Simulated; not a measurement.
**Geometry relaxation of W8HC8Cl (part 1 of 3)**

- system: W8HC8Cl (slab, 18 atoms in the cell)
- method: DFT LDA, scalar-relativistic, plane waves, PAW, PAW set soft_1, no spin polarisation

The structure derives from an entry of the Crystallography Open Database. The input holds or restrains some coordinates. It belongs to a series of runs on one base structure; here: end point B relaxed. Figures and captions count atoms from 1; the log counts them from 0 in places.

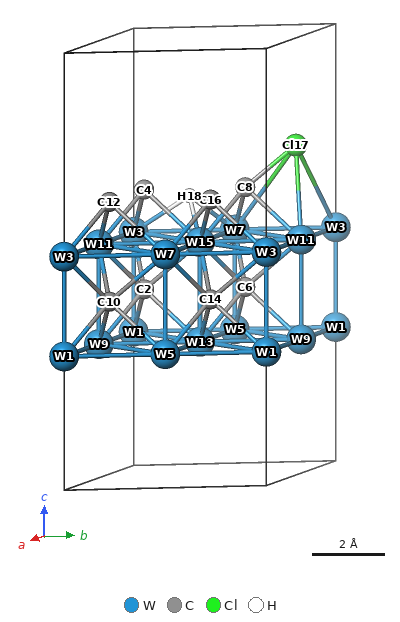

Fig. 1: The input geometry (ball-and-stick view of the cell of the calculation, with the vacuum cut short, seen slightly off an axis; atoms are numbered from 1 in the order of the input). An atom can appear more than once, as a periodic image.

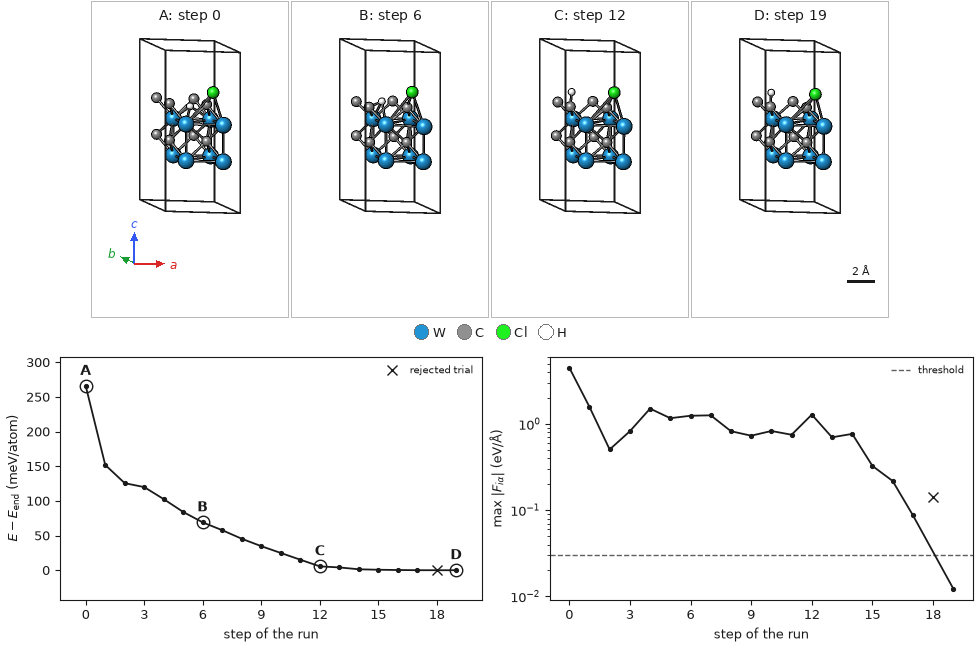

Fig. 2: Frames of the restrained relaxation (ball-and-stick view of the cell of the calculation, with the vacuum cut short (origin shifted), seen slightly off an axis) above the curves, on which the letters mark them (the first geometry is step 0 here and step 1 in the log).

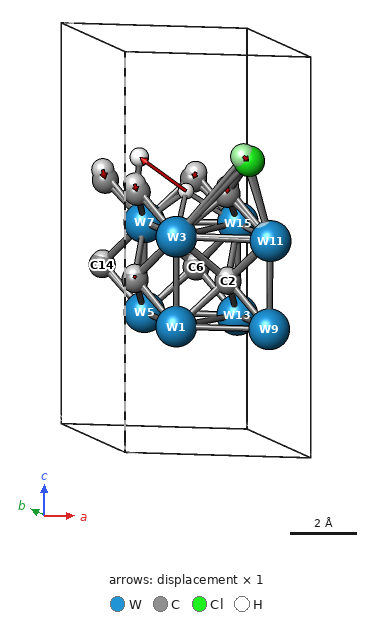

Fig. 3: Start (faint) and end (solid) with the displacements as red arrows, at true length (ball-and-stick view of the cell of the calculation, with the vacuum cut short (origin shifted), seen slightly off an axis). The atom that moves furthest is H18 (1.90 Å). Largest moves by element: H 1.90 Å, C 0.34 Å, Cl 0.24 Å, W 0.10 Å. The lattice vectors keep their values. Among the contacts that change: W15–H18 2.003 → 3.897 Å, W3–H18 2.003 → 2.797 Å, C12–H18 1.699 → 1.093 Å, W3–C16 2.190 → 1.977 Å. New near contacts form: C12–H18 (1.70 → 1.09 Å). Near contacts open: W15–H18 (2.00 → 3.90 Å), W3–H18 (2.00 → 2.80 Å), W7–H18 (2.00 → 2.80 Å). Among the angles that change: W3–C16–W7 82.7° → 93.4°, W15–C4–Cl17 156.9° → 147.4°, W3–C16–W15 82.7° → 91.8°. Over 19 geometry steps the energy falls by 266 meV per atom. The largest force component left free by the constraints goes from 4.5 to 0.012 eV/Å. The line search rejected the trial step at point 18 (counted from 0) and went back. (Atoms are counted from 1 in the order of the input.)

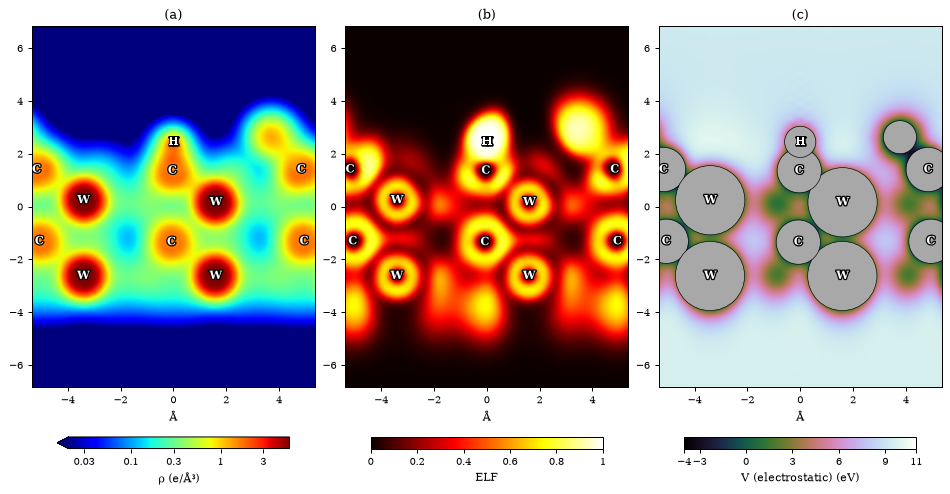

Fig. 4: (a) valence charge density (pseudo); (b) electron localisation function; (c) electrostatic potential energy of an electron on the (110) plane of the calculation cell, a cut from vacuum to vacuum. Grey discs, where drawn, cover atomic cores. C–H (1.09 Å): ρ is about 2 e/Å³ halfway; the ELF climbs to about 1 towards the hydrogen, as it does in any bond to H (a covalent bond by its length). W–C (2.03 Å): ρ is about 1 e/Å³ halfway; the ELF is about 0.45 at the midpoint. W–C (2.10 Å): ρ is about 0.83 e/Å³ halfway; the ELF is about 0.35 at the midpoint. The density dies away to nearly zero in the vacuum. The strong features right at W lie inside the PAW spheres (semicore, d or f shells) and say nothing about bonding. In a PAW calculation such maps are meaningful between the atoms, not at the nuclei.

The input and output of the run follow.

The input
```yaml
crystal:
  lattice:
    - [5.7868, 0.0, 0.0]
    - [-2.8934, 5.011516, 0.0]
    - [0.0, 0.0, 16.24725]
  atoms:
    - { symbol: W, position: [0.0, 0.0, 0.06154888] }
    - { symbol: C, position: [0.33333333, 0.16666666, 0.1486867] }
    - { symbol: W, position: [0.0, 0.0, 0.23582452] }
    - { symbol: C, position: [0.33333333, 0.16666666, 0.32296235] }
    - { symbol: W, position: [-1.0e-08, 0.49999998, 0.06154888] }
    - { symbol: C, position: [0.33333332, 0.66666664, 0.1486867] }
    - { symbol: W, position: [-1.0e-08, 0.49999998, 0.23582452] }
    - { symbol: C, position: [0.33333332, 0.66666664, 0.32296235] }
    - { symbol: W, position: [0.5, 0.0, 0.06154888] }
    - { symbol: C, position: [0.83333333, 0.16666666, 0.1486867] }
    - { symbol: W, position: [0.5, 0.0, 0.23582452] }
    - { symbol: C, position: [0.83333333, 0.16666666, 0.32296235] }
    - { symbol: W, position: [0.49999999, 0.49999998, 0.06154888] }
    - { symbol: C, position: [0.83333332, 0.66666664, 0.1486867] }
    - { symbol: W, position: [0.49999999, 0.49999998, 0.23582452] }
    - { symbol: C, position: [0.83333332, 0.66666664, 0.32296235] }
    - { symbol: Cl, position: [0.33333332, 0.91666663, 0.39435905] }
    - { symbol: H, position: [0.16666664, 1.33333328, 0.3038822] }
basis:
  ecutwfc: 420.0
kpoints:
  mp_grid: { grid: [3, 3, 1] }
hamiltonian:
  xc: lda
  pseudopotentials: { kind: paw, paw: { folder: soft_1 } }
scf:
  occupations: { method: gaussian, width: 0.05 }
  lower_state_search: "off"
relax:
  f_tol: 0.03
  max_steps: 60
  adjacent_minimum: "off"
  constraints: [{ sites: [0, 4, 8, 12] }]
output:
  write_density: true
  write_potential: true
  elf: true
  volumetric_format: npy
```

Run as:
```bash
dft run input.yaml --threads 4 --pin off --max-ram 10240MiB --backend cpu --events-out ev --progress --plain --runs-dir out
```

What the program printed
```
Warning: [file] the record states the generating functional pbe (its physics header spells it `PBE`), which answers neither for hamiltonian.xc's functional nor for the lda family's — results may be inconsistent (PPs are generated against a specific XC)
Warning: [file] the record states the generating functional pbe (its physics header spells it `PBE`), which answers neither for hamiltonian.xc's functional nor for the lda family's — results may be inconsistent (PPs are generated against a specific XC)
Warning: [file] the record states the generating functional pbe (its physics header spells it `PBE`), which answers neither for hamiltonian.xc's functional nor for the lda family's — results may be inconsistent (PPs are generated against a specific XC)
Warning: [file] the record states the generating functional pbe (its physics header spells it `PBE`), which answers neither for hamiltonian.xc's functional nor for the lda family's — results may be inconsistent (PPs are generated against a specific XC)
Engine: dft, aarch64-unknown-linux-gnu
Pseudopotentials: kind: paw
Pseudopotential: W, paw, valence charge 14, recommended cutoff 420 eV (normal), [file]
Pseudopotential: C, paw, valence charge 4, recommended cutoff 420 eV (normal), [file]
Pseudopotential: Cl, paw, valence charge 7, recommended cutoff 420 eV (normal), [file]
Pseudopotential: H, paw, valence charge 1, recommended cutoff 420 eV (normal), [file]
Functional definition: SPW92
  exchange = slater_x
  correlation = pw_c
Crystal: 18 atoms, lattice volume = 471.181 Å³
Basis set: ecut = 420 eV, 9199 PW (Γ)
Bands: 94, of which v1, the nominal top of the filled ones, is band 76 counted from 1 (75 counted from 0)
Symmetry: 2 space group operations
Space group: Cm (ITA 8), of the structure as read, at distance tolerance 7.8e-5 Å
k-points: 4 of 9 (time reversal used)
Non-local potential: W, projectors of the file, l = 0: 3, l = 1: 2, l = 2: 2, l = 3: 1
Non-local potential: C, projectors of the file, l = 0: 2, l = 1: 2, l = 2: 1
Non-local potential: Cl, projectors of the file, l = 0: 2, l = 1: 2, l = 2: 1
Non-local potential: H, projectors of the file, l = 0: 2, l = 1: 1
PAW form: soft (Blöchl's): semilocal exchange-correlation on the pseudo side does not see the compensation charge
PAW frozen core: W, regenerated for the run's functional, and the local potential with it (the file was generated under x = pbe(κ = 0.804, μ = 0.2195149727645171), c = pbe(β = 0.06672455060314922))
PAW frozen core: C, regenerated for the run's functional, and the local potential with it (the file was generated under x = pbe(κ = 0.804, μ = 0.2195149727645171), c = pbe(β = 0.06672455060314922))
PAW frozen core: Cl, regenerated for the run's functional, and the local potential with it (the file was generated under x = pbe(κ = 0.804, μ = 0.2195149727645171), c = pbe(β = 0.06672455060314922))
PAW one-centre angular grid: W, 590 points (default); XC on 64 Gauss nodes
PAW one-centre angular grid: C, 110 points (default); XC on 64 Gauss nodes
PAW one-centre angular grid: Cl, 110 points (default); XC on 64 Gauss nodes
PAW one-centre angular grid: H, 110 points (default); XC on 64 Gauss nodes
Initial density: superposition of atomic densities (neutral atoms: chi_scale 0, normalization atom)
Initial wavefunctions: pseudopotential atomic-orbital guess
Functional: x = slater, c = lda
SCF iter   1: F=—  HF=-84044.365969 eV  |F-HF|=—  |Δ(HF+E_count)|=         —  Δρ=8.21e-2  dr2=9.64e1  ethr=3.10e-3  ⟨swp⟩=8.8  Hψ=1882  notcnv=0  defer=16
preconditioner: auto → LDOS  [metal: Δε(μ)=0.015 eV  Ē_g=8.116 eV  σ=0.050 eV  W_gap=0.17  n_scr=82 (ndim 8)  ℏωp=16.0 eV  f_vac=0.492  D(μ)=27.08/eV (n_scr^D=250)  β→1.0]
SCF iter   2: F=—  HF=-84034.692530 eV  |F-HF|=—  |Δ(HF+E_count)|=    9.67e0  Δρ=6.01e-2  dr2=1.75e1  ethr=3.10e-3  ⟨swp⟩=4.0  Hψ=1007  notcnv=0  defer=38
SCF iter   3: F=—  HF=-84031.552938 eV  |F-HF|=—  |Δ(HF+E_count)|=    3.14e0  Δρ=1.80e-2  dr2=2.57e0  ethr=3.10e-3  ⟨swp⟩=3.5  Hψ=844  notcnv=0  defer=44
SCF iter   4: F=—  HF=-84031.192555 eV  |F-HF|=—  |Δ(HF+E_count)|=   3.60e-1  Δρ=9.93e-3  dr2=1.22e0  ethr=1.69e-3  ⟨swp⟩=2.5  Hψ=525  notcnv=0  defer=44
SCF iter   5: F=—  HF=-84031.081931 eV  |F-HF|=—  |Δ(HF+E_count)|=   1.11e-1  Δρ=6.91e-3  dr2=5.33e-1  ethr=8.03e-4  ⟨swp⟩=2.0  Hψ=479  notcnv=0  defer=44
SCF iter   6: F=—  HF=-84031.034557 eV  |F-HF|=—  |Δ(HF+E_count)|=   4.74e-2  Δρ=5.34e-3  dr2=3.45e-1  ethr=3.51e-4  ⟨swp⟩=2.8  Hψ=575  notcnv=0  defer=48
SCF iter   7: F=—  HF=-84030.991058 eV  |F-HF|=—  |Δ(HF+E_count)|=   4.35e-2  Δρ=2.45e-3  dr2=5.54e-2  ethr=2.27e-4  ⟨swp⟩=2.2  Hψ=468  notcnv=0  defer=48
SCF iter   8: F=—  HF=-84030.985521 eV  |F-HF|=—  |Δ(HF+E_count)|=   5.54e-3  Δρ=9.94e-4  dr2=8.43e-3  ethr=3.64e-5  ⟨swp⟩=2.2  Hψ=504  notcnv=0  defer=48
SCF iter   9: F=—  HF=-84030.985270 eV  |F-HF|=—  |Δ(HF+E_count)|=   2.51e-4  Δρ=6.14e-4  dr2=3.39e-3  ethr=5.55e-6  ⟨swp⟩=2.0  Hψ=461  notcnv=0  defer=48
SCF iter  10: F=—  HF=-84030.985046 eV  |F-HF|=—  |Δ(HF+E_count)|=   2.24e-4  Δρ=3.95e-4  dr2=1.30e-3  ethr=2.23e-6  ⟨swp⟩=2.0  Hψ=473  notcnv=0  defer=48
SCF iter  11: F=—  HF=-84030.984956 eV  |F-HF|=—  |Δ(HF+E_count)|=   9.00e-5  Δρ=2.44e-4  dr2=5.62e-4  ethr=8.58e-7  ⟨swp⟩=2.0  Hψ=411  notcnv=0  defer=48
SCF iter  12: F=—  HF=-84030.984929 eV  |F-HF|=—  |Δ(HF+E_count)|=   2.73e-5  Δρ=1.57e-4  dr2=2.29e-4  ethr=3.69e-7  ⟨swp⟩=2.5  Hψ=458  notcnv=0  defer=48
SCF iter  13: F=—  HF=-84030.984920 eV  |F-HF|=—  |Δ(HF+E_count)|=   8.62e-6  Δρ=1.02e-4  dr2=1.13e-4  ethr=1.51e-7  ⟨swp⟩=2.0  Hψ=430  notcnv=0  defer=48
SCF iter  14: F=—  HF=-84030.984916 eV  |F-HF|=—  |Δ(HF+E_count)|=   4.64e-6  Δρ=4.73e-5  dr2=2.64e-5  ethr=7.43e-8  ⟨swp⟩=2.0  Hψ=445  notcnv=0  defer=48
SCF iter  15: F=-84030.984915 eV  HF=-84030.984916 eV  |F-HF|=1.04e-6  |Δ(HF+E_count)|=   2.95e-7  Δρ=1.65e-5  dr2=2.38e-6  ethr=1.48e-8  ⟨swp⟩=13.0  Hψ=3290  notcnv=0
SCF 1 converged in 15 iterations: F = -84030.984915 eV  dr2 = 2.38e-6
  greatest PAW one-centre occupation: 0.999 electrons in one spin orbital (limit 2), on the W atom at site 10 (counted from 0), in its partial waves of l = 0
relax step   1: F+E_penalty+E_count = -84030.98491480 eV  Δ(F+E_penalty+E_count) = +0.000e0 eV  max|allowed force component| = 4.514e0 eV/Å  Δτ_max = 0.0000 Å  (15 SCF iters, dr2 threshold 2.25e-5 eV, accepted)
Initial density: handed on by an earlier stage of this run
Initial wavefunctions: those handed on with the density
iter 1 solved again at ethr=7.78e-4 eV; its pass at ethr=3.10e-3 eV (dr2=1.18e0 eV) is discarded
SCF iter   1: F=—  HF=-84033.358291 eV  |F-HF|=—  |Δ(HF+E_count)|=         —  Δρ=1.32e-2  dr2=1.18e0  ethr=7.78e-4  ⟨swp⟩=2.0  Hψ=1361  notcnv=0  defer=43
preconditioner: auto → LDOS  [metal: Δε(μ)=0.062 eV  Ē_g=7.534 eV  σ=0.050 eV  W_gap=0.48  n_scr=82 (ndim 8)  ℏωp=16.0 eV  f_vac=0.508  D(μ)=13.25/eV (n_scr^D=82)  β→1.0]
SCF iter   2: F=—  HF=-84033.242862 eV  |F-HF|=—  |Δ(HF+E_count)|=   1.15e-1  Δρ=1.11e-2  dr2=1.05e0  ethr=7.78e-4  ⟨swp⟩=3.2  Hψ=724  notcnv=0  defer=43
[...]
relax step   2: F+E_penalty+E_count = -84033.03477397 eV  Δ(F+E_penalty+E_count) = -2.050e0 eV  max|allowed force component| = 1.581e0 eV/Å  Δτ_max = 0.1948 Å  (9 SCF iters, dr2 threshold 1.00e-4 eV, accepted)
preconditioner: auto → Resta (q_TF=auto, 2.259 Å⁻¹)  ε∞=5.4  [insulator: Δε(μ)=0.224 eV  Ē_g=7.668 eV  σ=0.050 eV  W_gap=1.00  n_scr=82 (ndim 8)  ℏωp=16.0 eV  f_vac=0.513  D(μ)=0.10/eV (n_scr^D=0)  ε∞_Penn≈5.4  vacuum switching on, ρ_ref=4.3e-3 e/Å³]
preconditioner: auto → LDOS  [insulator: Δε(μ)=0.131 eV  Ē_g=7.690 eV  σ=0.050 eV  W_gap=0.53  n_scr=82 (ndim 8)  ℏωp=16.0 eV  f_vac=0.512  D(μ)=11.68/eV (n_scr^D=64)  ε∞_Penn≈5.4  β→1.0]
relax step   3: F+E_penalty+E_count = -84033.50874305 eV  Δ(F+E_penalty+E_count) = -4.740e-1 eV  max|allowed force component| = 5.062e-1 eV/Å  Δτ_max = 0.1973 Å  (8 SCF iters, dr2 threshold 1.00e-4 eV, accepted)
preconditioner: auto → LDOS  [insulator: Δε(μ)=0.172 eV  Ē_g=7.624 eV  σ=0.050 eV  W_gap=0.61  n_scr=82 (ndim 8)  ℏωp=16.0 eV  f_vac=0.511  D(μ)=13.74/eV (n_scr^D=82)  ε∞_Penn≈5.4  β→1.0]
  Residual-converged pass: ⟨swp⟩=1.0  Hψ=392  notcnv=0  max |occ|·‖R‖ = 7.0e-9 eV (tolerance 1.0e-8 eV)  dr2=1.39e-5  dr2_onsite=1.04e-7  max |Δocc| = 1.4e-10
relax step   4: F+E_penalty+E_count = -84033.61050211 eV  Δ(F+E_penalty+E_count) = -1.018e-1 eV  max|allowed force component| = 8.243e-1 eV/Å  Δτ_max = 0.1028 Å  (9 SCF iters, dr2 threshold 2.63e-5 eV, accepted)
preconditioner: auto → LDOS  [metal: Δε(μ)=0.041 eV  Ē_g=7.609 eV  σ=0.050 eV  W_gap=0.42  n_scr=82 (ndim 8)  ℏωp=16.0 eV  f_vac=0.510  D(μ)=11.73/eV (n_scr^D=64)  β→1.0]
relax step   5: F+E_penalty+E_count = -84033.92358136 eV  Δ(F+E_penalty+E_count) = -3.131e-1 eV  max|allowed force component| = 1.507e0 eV/Å  Δτ_max = 0.1952 Å  (9 SCF iters, dr2 threshold 6.97e-5 eV, accepted)
preconditioner: auto → LDOS  [insulator: Δε(μ)=0.106 eV  Ē_g=7.603 eV  σ=0.050 eV  W_gap=0.86  n_scr=82 (ndim 8)  ℏωp=16.0 eV  f_vac=0.509  D(μ)=5.55/eV (n_scr^D=24)  ε∞_Penn≈5.5  β→1.0]
relax step   6: F+E_penalty+E_count = -84034.25705938 eV  Δ(F+E_penalty+E_count) = -3.335e-1 eV  max|allowed force component| = 1.168e0 eV/Å  Δτ_max = 0.1951 Å  (7 SCF iters, dr2 threshold 1.00e-4 eV, accepted)
preconditioner: auto → LDOS  [insulator: Δε(μ)=0.133 eV  Ē_g=7.604 eV  σ=0.050 eV  W_gap=0.94  n_scr=82 (ndim 8)  ℏωp=16.0 eV  f_vac=0.509  D(μ)=2.72/eV (n_scr^D=4)  ε∞_Penn≈5.5  β→1.0]
relax step   7: F+E_penalty+E_count = -84034.52740153 eV  Δ(F+E_penalty+E_count) = -2.703e-1 eV  max|allowed force component| = 1.246e0 eV/Å  Δτ_max = 0.1952 Å  (6 SCF iters, dr2 threshold 1.00e-4 eV, accepted)
preconditioner: auto → LDOS  [insulator: Δε(μ)=0.112 eV  Ē_g=7.590 eV  σ=0.050 eV  W_gap=0.88  n_scr=82 (ndim 8)  ℏωp=16.0 eV  f_vac=0.509  D(μ)=4.09/eV (n_scr^D=12)  ε∞_Penn≈5.5  β→1.0]
```

Time and hardware: the LDA relaxation behind this (18 atoms in its input) took 2 min (wall time) on 4 threads of Arm Neoverse V1, with a peak memory of 1.2 GiB. The host was shared, and the program was a development build.
